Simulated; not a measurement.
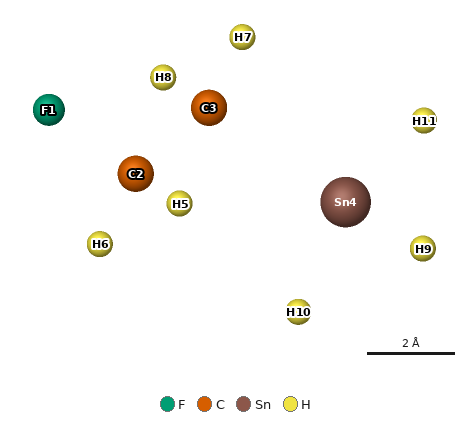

*The structure as given in the input (ball-and-stick view, seen at a tilt; atoms are numbered from 1 in the order of the input). Sticks are drawn by distance; a stretched bond gets none, so the picture shows separate pieces.*

# Single-point calculation of C2H7FSn (charge −1)

- system: C2H7FSn, charge −1, multiplicity 2
- method: UKS r2SCAN50/x2c-TZVPPall

Some settings of this run were made unusual or wrong on purpose. The geometry comes from this level: PBE0-D4/def2-TZVP.

## Input
```yaml
crystal:
  periodic: [false, false, false]
  atoms:
    - {symbol: F, position_ang: [1.001600, 4.338644, 2.458819]}
    - {symbol: C, position_ang: [-0.217005, 2.600535, 0.909195]}
    - {symbol: C, position_ang: [1.190943, 0.139840, 0.878778]}
    - {symbol: Sn, position_ang: [-0.599582, -2.644224, -1.491200]}
    - {symbol: H, position_ang: [-2.136940, 2.378910, 1.647547]}
    - {symbol: H, position_ang: [-0.325942, 3.447620, -0.975226]}
    - {symbol: H, position_ang: [1.312738, -0.645645, 2.783802]}
    - {symbol: H, position_ang: [3.112393, 0.416198, 0.176940]}
    - {symbol: H, position_ang: [-3.590931, -3.220643, -0.423379]}
    - {symbol: H, position_ang: [-0.750538, -1.555158, -4.526285]}
    - {symbol: H, position_ang: [1.126472, -5.363793, -1.400250]}
basis:
  gaussian: {orbitals: x2c-TZVPPall}
total_charge: -1
magnetization: {spin_polarized: true, initial_magnetization: 1}
hamiltonian: {xc: {name: r2SCAN50}}
```

Launch command:
```bash
dft run in.yaml --threads 4 --pin off --events-out ev --progress --plain --max-ram 10444MiB
```

## What the program printed
```
Functional definition: r2SCAN50
  name "r2SCAN50"
  cite "Bursch, Neugebauer, Ehlert & Grimme, J. Chem. Phys. 156, 134105 (2022) doi:10.1063/5.0086040"
  cite "Furness, Kaplan, Ning, Perdew & Sun, J. Phys. Chem. Lett. 11, 8208 (2020) doi:10.1021/acs.jpclett.0c02405"
  cite "Furness, Kaplan, Ning, Perdew & Sun, J. Phys. Chem. Lett. 11, 9248 (2020) doi:10.1021/acs.jpclett.0c03077"
  parent r2scan
  parameter a = 0.5
  parameter k0 = 0.174
  parameter k1 = 0.065
  parameter a1 = 4.9479
  exchange = (1 - a)*r2scan_x(k0 = k0, k1 = k1, a1 = a1) + a*exact_x
  correlation = r2scan_c
1758 factors; their error is unknown
mean field evaluation 1: about -172929.0223 eV, gradient 3.7e1 eV
mean field evaluation 2: about -172408.7634 eV, gradient 2.0e2 eV
mean field evaluation 4: about -172909.2026 eV, gradient 7.6e1 eV
mean field evaluation 8: about -172950.2327 eV, gradient 4.3e0 eV
mean field evaluation 16: about -172951.8019 eV, gradient 2.0e-4 eV
mean field evaluation 32: about -172927.7468 eV, gradient 4.0e1 eV
mean field evaluation 64: about -172951.3336 eV, gradient 5.5e-1 eV
mean field evaluation 96: about -172951.7367 eV, gradient 1.2e0 eV
mean field -172951.80187945 eV, -6355.8614881279 hartree, gradient 1.9e-5 eV, S^2 5.242532; 8 other end points of the search recorded, 0 dependent functions left out
reference -172951.80189538 eV, -6355.8614887132 hartree; 40, 39 occupied and 211, 212 virtual orbitals, 1758 factors
Total energy: -172951.80189538 eV, -6355.8614887132 hartree
Relativity: scalar
```

## Outcome

- outcome: converged
- total energy: −172951.8019 eV
- ⟨S²⟩: 5.243
- SCF solution under orbital rotations: stable
- hardware: 4 threads of AMD EPYC, 15 GiB of memory available, shared host
- wall time: 24 s (CPU time 90 s)
- peak memory: 1.6 GiB

This input holds a deliberate fault: the coordinates are scaled as if typed in the wrong unit. The run converged all the same; its numbers are those of the faulty input and shouldn't be used. ⟨S²⟩ is 5.24 against 0.75 for a pure state: the solution is spin-contaminated.
